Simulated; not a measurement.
# NaVCdO4: relaxation

This session takes NaVCdO4 and sets out to relax the crystal.

Method: DFT PBE+U+D3(BJ), scalar-relativistic, plane waves, PAW.

### 1 The structure to begin with

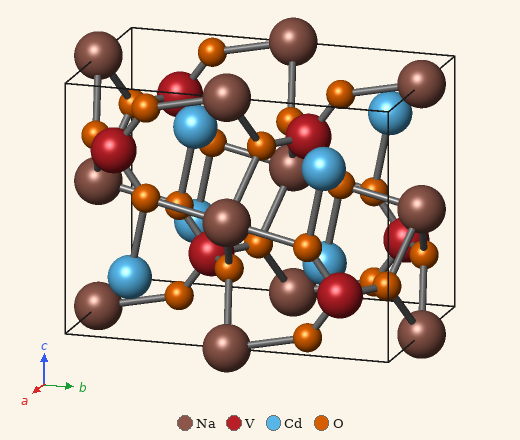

Start, viewed slightly off an axis; sodium brown, vanadium red, cadmium blue, oxygen orange. Atoms on the faces are drawn again on the opposite ones. The cell drawn here is the conventional one.

Structure file:

```cif
data_structure
_symmetry_space_group_name_H-M 'P 1'
_symmetry_Int_Tables_number 1
_cell_length_a 5.4029
_cell_length_b 5.4029
_cell_length_c 6.9900
_cell_angle_alpha 90.000
_cell_angle_beta 90.000
_cell_angle_gamma 115.226
_cell_volume 184.59
loop_
_atom_site_label
_atom_site_type_symbol
_atom_site_fract_x
_atom_site_fract_y
_atom_site_fract_z
_atom_site_occupancy
Na1 Na 0.50000 0.50000 0.00000 1
Na2 Na 0.50000 0.50000 0.50000 1
V1 V 0.15000 0.85000 0.25000 1
V2 V 0.85000 0.15000 0.75000 1
Cd1 Cd 0.80000 0.20000 0.25000 1
Cd2 Cd 0.20000 0.80000 0.75000 1
O1 O 0.83000 0.73000 0.25000 1
O2 O 0.17000 0.27000 0.75000 1
O3 O 0.73000 0.83000 0.75000 1
O4 O 0.27000 0.17000 0.25000 1
O5 O 0.75000 0.25000 0.57000 1
O6 O 0.25000 0.75000 0.07000 1
O7 O 0.25000 0.75000 0.43000 1
O8 O 0.75000 0.25000 0.93000 1
```

Source of the structure: the Crystallography Open Database.

### 2 Probe: one point at the start

input.yaml reads:

```yaml
crystal:
  lattice:
    - [2.894, -4.5625, 0.0]
    - [2.894, 4.5625, 0.0]
    - [0.0, 0.0, 6.99]
  atoms:
    - { symbol: Na, position: [0.5, 0.5, 0.0] }
    - { symbol: Na, position: [0.5, 0.5, 0.5] }
    - { symbol: V, position: [0.15, 0.85, 0.25], spin: 2.0 }
    - { symbol: V, position: [0.85, 0.15, 0.75], spin: 2.0 }
    - { symbol: Cd, position: [0.8, 0.2, 0.25] }
    - { symbol: Cd, position: [0.2, 0.8, 0.75] }
    - { symbol: O, position: [0.83, 0.73, 0.25] }
    - { symbol: O, position: [0.17, 0.27, 0.75] }
    - { symbol: O, position: [0.73, 0.83, 0.75] }
    - { symbol: O, position: [0.27, 0.17, 0.25] }
    - { symbol: O, position: [0.75, 0.25, 0.57] }
    - { symbol: O, position: [0.25, 0.75, 0.07] }
    - { symbol: O, position: [0.25, 0.75, 0.43] }
    - { symbol: O, position: [0.75, 0.25, 0.93] }
basis:
  ecutwfc: 420
kpoints:
  mp_grid: { grid: [4, 4, 4] }
hamiltonian:
  xc: pbe
  dispersion: d3bj
  hubbard: { sites: [{ species: V, l: d, u_eff: 3.25 }] }
scf:
  occupations: { method: gaussian, width: 0.1 }
  lower_state_search: "off"
output:
  forces: true
  stress: true
  eigenvalues: true
  populations: true
magnetization:
  spin_polarized: true
```

On the command line:

```sh
dft run input.yaml --threads 2 --pin off --max-ram 5120MiB --backend cpu --events-out ev --progress --plain --runs-dir out
```

The log of the run, shortened:

```text
Warning: RAYON_NUM_THREADS=2 ignored (pool sized by the plan → 2); use --threads N
Na: projections on atomic orbitals take those of the free atom [He] 2s2 2p6 3s1, of charge +0.00 (hamiltonian.pseudopotentials.projection_atoms); the dataset's partial waves leave at most 1.8e-8 of an orbital's norm unspanned inside its sphere
V: projections on atomic orbitals take those of the free atom [Ne] 3s2 3p6 3d3 4s2, of charge +0.00 (hamiltonian.pseudopotentials.projection_atoms); the dataset's partial waves leave at most 5.8e-7 of an orbital's norm unspanned inside its sphere
Cd: projections on atomic orbitals take those of the free atom [Ar 3d10] 4s2 4p6 4d10 5s2, of charge +0.00 (hamiltonian.pseudopotentials.projection_atoms); the dataset's partial waves leave at most 1.3e-5 of an orbital's norm unspanned inside its sphere
O: projections on atomic orbitals take those of the free atom [He] 2s2 2p4, of charge +0.00 (hamiltonian.pseudopotentials.projection_atoms); the dataset's partial waves leave at most 1.9e-8 of an orbital's norm unspanned inside its sphere
[...]
Pseudopotentials: kind: paw
Pseudopotential: Na, paw, valence charge 9, recommended cutoff 420 eV (normal), Na.paw
Pseudopotential: V, paw, valence charge 13, recommended cutoff 420 eV (normal), V.paw
Pseudopotential: Cd, paw, valence charge 20, recommended cutoff 420 eV (normal), Cd.paw
Pseudopotential: O, paw, valence charge 6, recommended cutoff 420 eV (normal), O.paw
Functional definition: PBE
[...]
Crystal: 14 atoms, lattice volume = 184.590 Å³
[...]
WARN: the starting moments were not kept: the SCF closed with an absolute magnetisation of 8.9e-6 μB, where they sum to 4 μB in size (2 sites). That is at most 0.1 of that sum. Measured as dr2_m measures the in/out step, that magnetisation stands 7.5e-12 eV from none, at or under the [...]
SCF converged after 16 iterations
Magnetization: 0.0000 μB (66.0000 up, 66.0000 down)
Absolute magnetization: 0.0000 μB (∫|ρ↑−ρ↓|, with the PAW one-centre terms)
Spin contamination: 0.0000 ħ² per cell (⟨S²⟩ above its minimum at these occupations)
[...]
Free energy (F): -29843.115214 eV
[...]
E sigma→0 (E₀):  -29843.115214 eV
Fermi energy:    7.285831 eV
[...]
--- Forces (eV/Å), atoms counted from 1 ---
  atom   1  Na     0.00000000     0.00000000     0.00000000
  atom   2  Na     0.00000000     0.00000000     0.00000000
  atom   3  V      0.00000000     1.61555312     0.00000000
  atom   4  V      0.00000000    -1.61555312     0.00000000
  atom   5  Cd     0.00000000    -0.12032211     0.00000000
  atom   6  Cd     0.00000000     0.12032211     0.00000000
  atom   7  O     -7.32899602     5.35025373     0.00000000
  atom   8  O      7.32899602    -5.35025373     0.00000000
[...]
--- Stress (GPa, compression-positive) ---
       30.648759       0.000000       0.000000
        0.000000      29.910175       0.000000
        0.000000       0.000000      26.101053
  P = ⅓ Tr σ = 28.8867 GPa (288.867 kbar)
--- Band table (eV; the first three rows and the last of 42) ---
[...]
Occupation matrices written to <dir>
--- Löwdin populations: 14 sites ---
  site symbol       q [e]    m [muB]
     0     Na      8.2857    -0.0000
     1     Na      8.2857    -0.0000
     2      V     11.7719    -0.0000
     3      V     11.7719    -0.0000
     4     Cd     18.5306     0.0000
     5     Cd     18.5306     0.0000
     6      O      6.7938     0.0000
     7      O      6.7938     0.0000
     8      O      6.7938     0.0000
     9      O      6.7938     0.0000
    10      O      6.7648     0.0000
    11      O      6.7648     0.0000
    12      O      6.7648     0.0000
    13      O      6.7648     0.0000
  spilling = 0.004462 (of n_electrons = 132.000000)
```

It took 36 s on 2 threads of Arm Neoverse V2, shared host; peak memory 0.94 GiB.

Per atom:

```csv
atom,Löwdin electrons
Na1,8.29
Na2,8.29
V3,11.77
V4,11.77
Cd5,18.53
Cd6,18.53
O7,6.79
O8,6.79
O9,6.79
O10,6.79
O11,6.76
O12,6.76
O13,6.76
O14,6.76
```

The Löwdin counts miss 0.59 of the 132 electrons, which the atomic orbitals do not span, so they are no charges.

From the probe: pressure 28.9 GPa, largest force 10.38 eV/Å, gap on this mesh 2.11 eV. With stress or forces this large, a rough relaxation on a coarse mesh goes ahead of the careful one.

### 3 A loose first relaxation

Changes to input.yaml since step 2:

```diff
@@ -8,4 +8,4 @@
     - { symbol: Na, position: [0.5, 0.5, 0.5] }
-    - { symbol: V, position: [0.15, 0.85, 0.25], spin: 2.0 }
-    - { symbol: V, position: [0.85, 0.15, 0.75], spin: 2.0 }
+    - { symbol: V, position: [0.15, 0.85, 0.25] }
+    - { symbol: V, position: [0.85, 0.15, 0.75] }
     - { symbol: Cd, position: [0.8, 0.2, 0.25] }
@@ -30,3 +30,2 @@
   occupations: { method: gaussian, width: 0.1 }
-  lower_state_search: "off"
 output:
@@ -35,4 +34,6 @@
   eigenvalues: true
-  populations: true
-magnetization:
-  spin_polarized: true
+relax:
+  adjacent_minimum: "off"
+  f_tol: 0.05
+  max_steps: 70
+  cell: { stress_tol: 0.5 }
```

On the command line:

```sh
dft run input.yaml --threads 2 --pin off --max-ram 5120MiB --backend cpu --events-out ev --progress --plain --runs-dir out
```

The log of the run:

```text
Warning: RAYON_NUM_THREADS=2 ignored (pool sized by the plan → 2); use --threads N
Na: projections on atomic orbitals take those of the free atom [He] 2s2 2p6 3s1, of charge +0.00 (hamiltonian.pseudopotentials.projection_atoms); the dataset's partial waves leave at most 1.8e-8 of an orbital's norm unspanned inside its sphere
V: projections on atomic orbitals take those of the free atom [Ne] 3s2 3p6 3d3 4s2, of charge +0.00 (hamiltonian.pseudopotentials.projection_atoms); the dataset's partial waves leave at most 5.8e-7 of an orbital's norm unspanned inside its sphere
Cd: projections on atomic orbitals take those of the free atom [Ar 3d10] 4s2 4p6 4d10 5s2, of charge +0.00 (hamiltonian.pseudopotentials.projection_atoms); the dataset's partial waves leave at most 1.3e-5 of an orbital's norm unspanned inside its sphere
O: projections on atomic orbitals take those of the free atom [He] 2s2 2p4, of charge +0.00 (hamiltonian.pseudopotentials.projection_atoms); the dataset's partial waves leave at most 1.9e-8 of an orbital's norm unspanned inside its sphere
Engine: dft, aarch64-unknown-linux-gnu
[... 6 set-up lines as earlier in the session ...]
  parameter kappa = 0.804
  parameter beta = 0.06672455060314922
  exchange = pbe_x(kappa = kappa, mu = beta*pi^2/3)
  correlation = pbe_c(beta = beta)
Crystal: 14 atoms, lattice volume = 184.590 Å³
Basis set: ecut = 420 eV, 3589 PW (Γ), exchange–correlation on 80×80×96 points (8 copies of the dense FFT grid, shifted against one another)
Bands: 80, of which v1, the nominal top of the filled ones, is band 66 counted from 1 (65 counted from 0)
Symmetry: 8 space group operations
Space group: Cmcm (ITA 63), of the structure as read, at distance tolerance 5.7e-5 Å
k-points: 21 of 64
Non-local potential: Na, projectors of the file, l = 0: 3, l = 1: 2, l = 2: 1
Non-local potential: V, projectors of the file, l = 0: 3, l = 1: 2, l = 2: 3, l = 3: 1
Non-local potential: Cd, projectors of the file, l = 0: 3, l = 1: 2, l = 2: 2, l = 3: 1
Non-local potential: O, projectors of the file, l = 0: 2, l = 1: 2, l = 2: 1
PAW form: soft (Blöchl's): semilocal exchange-correlation on the pseudo side does not see the compensation charge
PAW one-centre angular grid: Na, 110 points (default); XC on 64 Gauss nodes
PAW one-centre angular grid: V, 590 points (default); XC on 64 Gauss nodes
PAW one-centre angular grid: Cd, 590 points (default); XC on 64 Gauss nodes
PAW one-centre angular grid: O, 110 points (default); XC on 64 Gauss nodes
Initial density: superposition of atomic densities (chi_scale 0.1, normalization cell, long waves of neutral atoms under a Hubbard term (reshape's long-wave potential 0.02 eV rms, cloud 2.32 Å wide))
Initial wavefunctions: pseudopotential atomic-orbital guess
Functional: x = pbe(κ = 0.804, μ = 0.2195149727645171), c = pbe(β = 0.06672455060314922)
SCF iter   1: F=—  HF=-29847.417177 eV  |F-HF|=—  |Δ(HF+E_count)|=         —  Δρ=9.09e-2  dr2=1.24e1  ethr=3.10e-3  ⟨swp⟩=5.0  Hψ=5370  notcnv=0  defer=11
preconditioner: auto → Resta (q_TF=auto, 2.580 Å⁻¹)  ε∞=4.2  [insulator: Δε(μ)=2.471 eV  Ē_g=14.862 eV  σ=0.100 eV  W_gap=1.00  n_scr=56 (ndim 8)  ℏωp=26.8 eV  f_vac=0.000  D(μ)=0.00/eV (n_scr^D=0)  ε∞_Penn≈4.2]
SCF iter   2: F=—  HF=-29843.565693 eV  |F-HF|=—  |Δ(HF+E_count)|=    3.85e0  Δρ=3.62e-2  dr2=2.09e0  ethr=3.10e-3  ⟨swp⟩=2.0  Hψ=3446  notcnv=0  defer=166
SCF iter   3: F=—  HF=-29843.146187 eV  |F-HF|=—  |Δ(HF+E_count)|=   4.20e-1  Δρ=1.28e-2  dr2=3.66e-1  ethr=1.58e-3  ⟨swp⟩=2.2  Hψ=2675  notcnv=0  defer=166
SCF iter   4: F=—  HF=-29843.153109 eV  |F-HF|=—  |Δ(HF+E_count)|=   6.92e-3  Δρ=1.24e-2  dr2=2.67e-1  ethr=2.77e-4  ⟨swp⟩=2.1  Hψ=2842  notcnv=0  defer=165
SCF iter   5: F=—  HF=-29843.110768 eV  |F-HF|=—  |Δ(HF+E_count)|=   4.23e-2  Δρ=2.87e-3  dr2=2.00e-2  ethr=2.03e-4  ⟨swp⟩=2.0  Hψ=2400  notcnv=0  defer=165
SCF iter   6: F=—  HF=-29843.115480 eV  |F-HF|=—  |Δ(HF+E_count)|=   4.71e-3  Δρ=2.34e-3  dr2=9.67e-3  ethr=1.51e-5  ⟨swp⟩=2.0  Hψ=2488  notcnv=0  defer=165
SCF iter   7: F=—  HF=-29843.114582 eV  |F-HF|=—  |Δ(HF+E_count)|=   8.98e-4  Δρ=4.73e-4  dr2=3.24e-4  ethr=7.33e-6  ⟨swp⟩=2.0  Hψ=2353  notcnv=0  defer=165
SCF iter   8: F=—  HF=-29843.114953 eV  |F-HF|=—  |Δ(HF+E_count)|=   3.71e-4  Δρ=1.53e-4  dr2=3.80e-5  ethr=2.46e-7  ⟨swp⟩=2.0  Hψ=2278  notcnv=0  defer=164
SCF iter   9: F=—  HF=-29843.115209 eV  |F-HF|=—  |Δ(HF+E_count)|=   2.56e-4  Δρ=4.45e-5  dr2=3.47e-6  ethr=2.88e-8  ⟨swp⟩=2.0  Hψ=2516  notcnv=0  defer=164
SCF iter  10: F=—  HF=-29843.115214 eV  |F-HF|=—  |Δ(HF+E_count)|=   4.88e-6  Δρ=1.76e-5  dr2=8.01e-7  ethr=2.63e-9  ⟨swp⟩=2.0  Hψ=2341  notcnv=0  defer=164
SCF iter  11: F=-29843.115214 eV  HF=-29843.115214 eV  |F-HF|=3.09e-8  |Δ(HF+E_count)|=   5.41e-7  Δρ=7.57e-6  dr2=7.90e-8  ethr=7.58e-11  ⟨swp⟩=9.5  Hψ=8660  notcnv=0
SCF 1 converged in 11 iterations: F = -29843.115214 eV  dr2 = 7.90e-8
relax step   1: F+E_penalty+E_count = -29843.11521434 eV  Δ(F+E_penalty+E_count) = +0.000e0 eV  max|allowed force component| = 8.739e0 eV/Å  Δτ_max = 0.0000 Å  P = +28.886 GPa  Ω = 184.590 Å³  (11 SCF iters, dr2 threshold 1.00e-7 eV, accepted)
[... 16 lines left out ...]
relax step   2: F+E_penalty+E_count = -29848.02961821 eV  Δ(F+E_penalty+E_count) = -4.914e0 eV  max|allowed force component| = 3.073e0 eV/Å  Δτ_max = 0.1971 Å  P = +12.350 GPa  Ω = 181.524 Å³  energy of the carried Pulay correction = +1.054e-2 eV  (9 SCF iters, dr2 threshold 1.40e-6 eV, accepted)
[... 14 lines left out ...]
relax step   3: F+E_penalty+E_count = -29848.98156956 eV  Δ(F+E_penalty+E_count) = -9.520e-1 eV  max|allowed force component| = 2.924e-1 eV/Å  Δτ_max = 0.1049 Å  P = -0.437 GPa  Ω = 190.441 Å³  energy of the carried Pulay correction = -1.964e-2 eV  (9 SCF iters, dr2 threshold 1.40e-6 eV, accepted)
[... 12 lines left out ...]
relax step   4: F+E_penalty+E_count = -29849.02025683 eV  Δ(F+E_penalty+E_count) = -3.869e-2 eV  max|allowed force component| = 1.597e-1 eV/Å  Δτ_max = 0.0419 Å  P = +0.137 GPa  Ω = 189.939 Å³  energy of the carried Pulay correction = -1.798e-2 eV  (7 SCF iters, dr2 threshold 1.40e-6 eV, accepted)
[... 12 lines left out ...]
relax step   5: F+E_penalty+E_count = -29849.02620962 eV  Δ(F+E_penalty+E_count) = -5.953e-3 eV  max|allowed force component| = 4.953e-2 eV/Å  Δτ_max = 0.0360 Å  P = +0.003 GPa  Ω = 191.261 Å³  energy of the carried Pulay correction = -2.235e-2 eV  (7 SCF iters, dr2 threshold 1.40e-6 eV, accepted)
[... 11 lines left out ...]
relax step   6: F+E_penalty+E_count = -29849.06464584 eV  Δ(F+E_penalty+E_count) = -3.844e-2 eV  max|allowed force component| = 4.961e-2 eV/Å  Δτ_max = 0.0000 Å  P = +0.301 GPa  Ω = 191.261 Å³  stress off target by 4.92e-1 GPa  SCF on the basis re-selected at this cell (its energy is not comparable with the rows above)  (7 SCF iters)
basis re-selected at this cell: Δ(F+E_penalty+E_count) = -3.844e-2 eV, ΔP = +0.298 GPa vs the last step (what re-selecting the basis moved, of the pressure what is left beyond the Pulay correction that the steps carried, after the strain that the cell walked since its last selection, with what the two solves' SCF thresholds leave and, on support functions, any second-order correction that the steps lacked; it is no measure of the basis error at this ecutwfc). This SCF's stress stands 4.92e-1 GPa from its target on what of the cell is left free (relax.cell.stress_tol is 5.00e-1 GPa) and its largest allowed force component is 4.96e-2 eV/Å (relax.f_tol is 5.00e-2 eV/Å): within both
SCF converged after 7 iterations
Free energy (F): -29849.064646 eV
Harris-Foulkes:  -29849.064646 eV  (|F-HF|=1.85e-9)
Internal energy: -29849.064646 eV  (E = F + TS)
E sigma→0 (E₀):  -29849.064646 eV
Fermi energy:    7.236345 eV
--- Per-component energies (eV) ---
  E_band       = -1996.529830
  E_kinetic    = 3322.148656
  E_local      = -15203.797189  (includes V_loc(G=0)·N_el)
  E_nonlocal   = 582.157701
  E_hartree    = 6378.966303
  E_xc         = -1281.474113
  E_vxc        = -1625.244116  (∫ρ·V_xc dr)
  E_hubbard    = 7.138216  (on-site DFT+U / exact-exchange correction)
  E_vhub       = 3.576055  (the Hubbard potential's part of the band-sum identity)
  E_paw        = -12177.962750  (= ΣΔE_a)
  E_vpaw       = -1833.324482  (= ΣTr[D̂ρ^β])
  E_aug_tail   = 0.020266  (compensation charges beyond the density's cutoff)
  E_ewald      = -11473.483288
  E_disp       = -2.778447  (pairwise vdW)
  E_smearing   = -0.000000  (= −TS)
  E_closure    = 0.000000  (closes the sum)
  Σ components = -29849.064646   (vs F -29849.064646, Δ=0.00e0)
--- Forces (eV/Å), atoms counted from 1 ---
  atom   1  Na     0.00000000     0.00000000    -0.00000000
  atom   2  Na     0.00000000     0.00000000     0.00000000
  atom   3  V      0.00000000     0.03398320     0.00000000
  atom   4  V      0.00000000    -0.03398320     0.00000000
  atom   5  Cd     0.00000000    -0.01015762     0.00000000
  atom   6  Cd     0.00000000     0.01015762     0.00000000
  atom   7  O      0.01879171    -0.01524591     0.00000000
  atom   8  O     -0.01879171     0.01524591     0.00000000
  atom   9  O      0.01879171     0.01524591     0.00000000
  atom  10  O     -0.01879171    -0.01524591     0.00000000
  atom  11  O      0.00000000     0.00311601     0.04960596
  atom  12  O      0.00000000    -0.00311601     0.04960596
  atom  13  O      0.00000000    -0.00311601    -0.04960596
  atom  14  O      0.00000000     0.00311601    -0.04960596
  max |Σ_I F_I| component: 8.67e-18 eV/Å
--- Stress (GPa, compression-positive) ---
        0.492019       0.000000       0.000000
        0.000000       0.489199       0.000000
        0.000000       0.000000      -0.078631
  P = ⅓ Tr σ = 0.3009 GPa (3.009 kbar)
--- Band table (eV; the first three rows and the last of 21) ---
  k-point 0: bands = ["-94.4794", "-94.4790", "-58.2894", "-58.2893", "-55.6252", "-55.6252", "-55.5757", "-55.5756", "-55.5090", "-55.5089", "-42.4927", "-42.4902", "-32.2887", "-32.2880", "-32.1781", "-32.1781", "-32.1681", "-32.1667", "-14.4913", "-14.4489", "-14.4467", "-14.4428", "-14.4148", "-14.4004", "-10.8870", "-10.4781", "-10.3120", "-10.0784", "-10.0726", "-10.0630", "-9.9487", "-9.9279", "-0.8437", "-0.6970", "-0.6816", "-0.6394", "-0.5982", "-0.5304", "-0.5299", "-0.4790", "-0.4596", "-0.4559", "2.0895", "2.3140", "2.4591", "2.8065", "2.8591", "3.1809", "3.2932", "3.3264", "3.3592", "3.4471", "3.5709", "3.5799", "3.6105", "3.7274", "4.0399", "4.4783", "4.5567", "4.6232", "4.8188", "4.8312", "5.4065", "5.4124", "5.4812", "5.5283", "8.6705", "8.8743", "9.7062", "9.7741", "9.9016", "10.7143", "10.7707", "10.8699", "10.9031", "11.1951", "11.2032", "11.6639", "14.1663", "14.4689"]
[... 3 lines left out ...]
Occupation matrices written to <dir>
--- Relaxed structure (5 steps of the walk, 5 accepted, 1 SCFs on fresh bases) ---
  F+E_penalty+E_count = -29849.06464584 eV   max|allowed force component| = 4.961e-2 eV/Å   (the final SCF, on the basis selected at the relaxed cell)
  cell:  # Å, volume = 191.2614 Å³
    - [3.015496525087721, -4.645653761152578, 0.0]
    - [3.015496525087721, 4.645653761152578, 0.0]
    - [0.0, 0.0, 6.826399831253793]
  atoms:
    - { symbol: Na, position: [0.5, 0.5, 1.4181266919900322e-19] }
    - { symbol: Na, position: [0.5, 0.5, 0.5] }
    - { symbol: V, position: [0.14014081709793286, 0.8598591829020672, 0.25] }
    - { symbol: V, position: [0.8598591829020672, 0.14014081709793286, 0.7499999999999999] }
    - { symbol: Cd, position: [0.8198388591380728, 0.18016114086192742, 0.25] }
    - { symbol: Cd, position: [0.18016114086192742, 0.8198388591380728, 0.7499999999999999] }
    - { symbol: O, position: [0.8007845779384979, 0.7433235916993717, 0.25] }
    - { symbol: O, position: [0.19921542206150222, 0.2566764083006285, 0.7499999999999999] }
    - { symbol: O, position: [0.7433235916993717, 0.8007845779384979, 0.7499999999999999] }
    - { symbol: O, position: [0.2566764083006285, 0.19921542206150222, 0.25] }
    - { symbol: O, position: [0.7505808206080722, 0.24941917939192787, 0.5448536539710881] }
    - { symbol: O, position: [0.24941917939192787, 0.7505808206080722, 0.04485365397108813] }
    - { symbol: O, position: [0.24941917939192787, 0.7505808206080722, 0.45514634602891185] }
    - { symbol: O, position: [0.7505808206080722, 0.24941917939192787, 0.9551463460289118] }
```

It took 64 s on 2 threads of Arm Neoverse V2, shared host; peak memory 0.83 GiB.

Relaxation path:

| step | energy from step 1 (eV/cell) | largest force component (eV/Å) | pressure (GPa) | volume (Å³) |
| --- | --- | --- | --- | --- |
| 1 | 0.0000 | 8.7390 | 28.89 | 184.59 |
| 2 | -4.9144 | 3.0727 | 12.35 | 181.52 |
| 3 | -5.8664 | 0.2924 | -0.44 | 190.44 |
| 4 | -5.9050 | 0.1597 | 0.14 | 189.94 |
| 5 | -5.9110 | 0.0495 | 0.00 | 191.26 |
| 6 | -5.9494 | 0.0496 | 0.30 | 191.26 |

Step 1 is the start. Step 6 repeats the geometry before it on a plane-wave basis chosen anew for that cell, so its energy need not be comparable with the rows above.

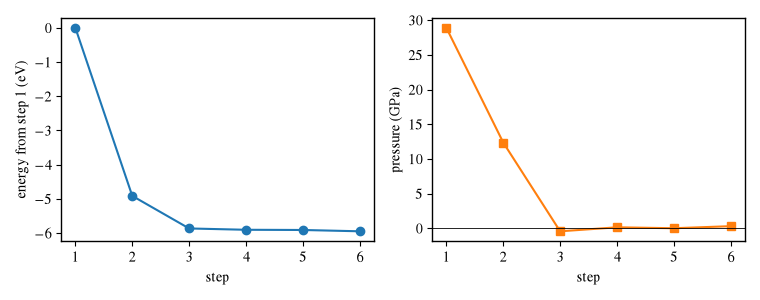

Energy and pressure along the relaxation.

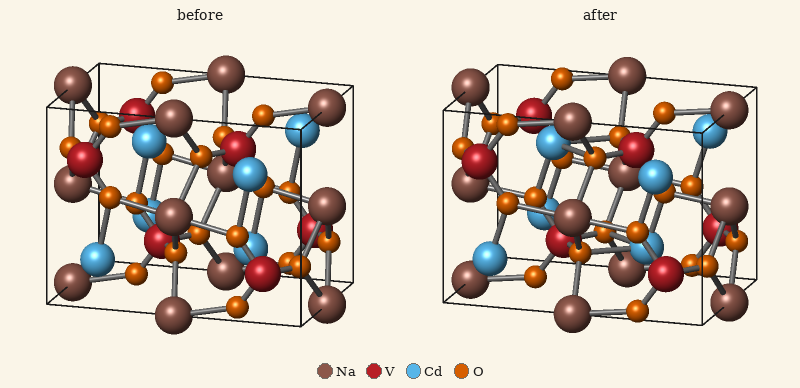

The structure before (left) and after (right) the relaxation, drawn at the same scale.

Lengths and angles in the start's conventional setting:

|  | before | after | change |
| --- | --- | --- | --- |
| a (Å) | 5.788 | 6.031 | +4.2 % |
| b (Å) | 9.125 | 9.291 | +1.8 % |
| c (Å) | 6.990 | 6.826 | -2.3 % |
| volume (Å³/atom) | 13.19 | 13.66 | +3.6 % |
| shortest distance (Å) | 1.554 | 1.721 | +10.7 % |
| space group (0.01 Å) | Cmcm | Cmcm | same |

Forces and stress were held to the start's 8 operations: a distortion of lower symmetry was not tested.

(Continued in part 2 of 2.)
